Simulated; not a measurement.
# Band structure of VCl₂O by spin

VCl₂O in the orthorhombic space group Imm2, with a = 3.409 Å, b = 11.326 Å and c = 3.638 Å. Computed with LDA+U (a plane-wave cutoff of 420 eV and 12 × 12 × 12 k-points). The cell of 4 atoms carries a moment of 1.00 μB. Zero is the Fermi level, the same for both spins.

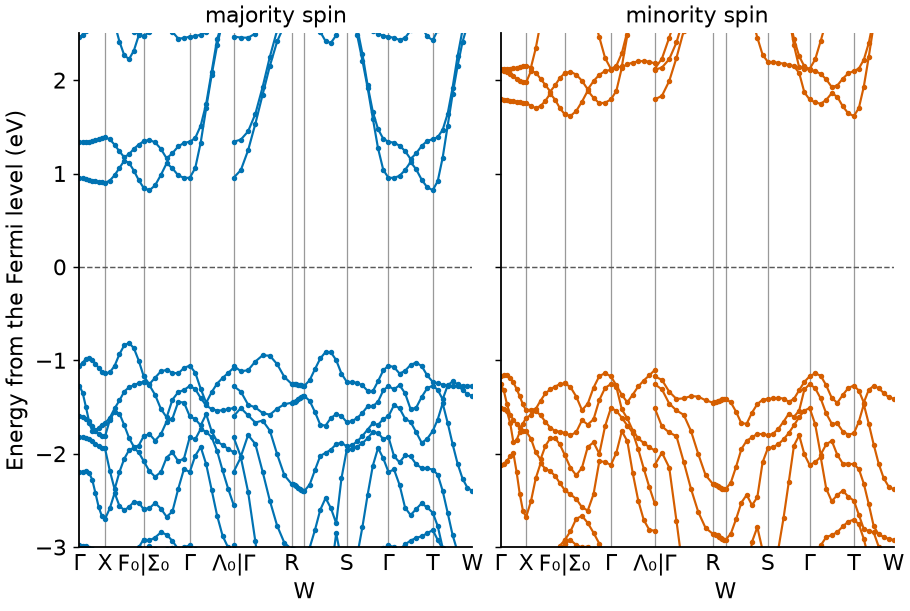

The majority spin has a gap of 1.63 eV at the Fermi level on these lines, from −0.81 to 0.82 eV. The minority spin has a gap of 2.72 eV at the Fermi level on these lines, from −1.10 to 1.62 eV. The bands are those of this one magnetic state; whether another order of the moments lies lower isn't tested here. The structure is taken as given: this run doesn't tell whether it is the form that the compound takes at room conditions.

Wall times of the underlying runs (LDA+U, spin-polarised, VCl2O, 4 atoms, k-mesh 12×12×12, cutoff 420 eV), all on 2 threads of Intel Xeon 6975P-C (Granite Rapids), shared host:

| run | dense mesh | wall time |
| --- | --- | --- |
| cell relaxation | – | 2.9 min |
| SCF, dense-mesh levels and bands, from a saved state | 12×12×12 | 39 s |
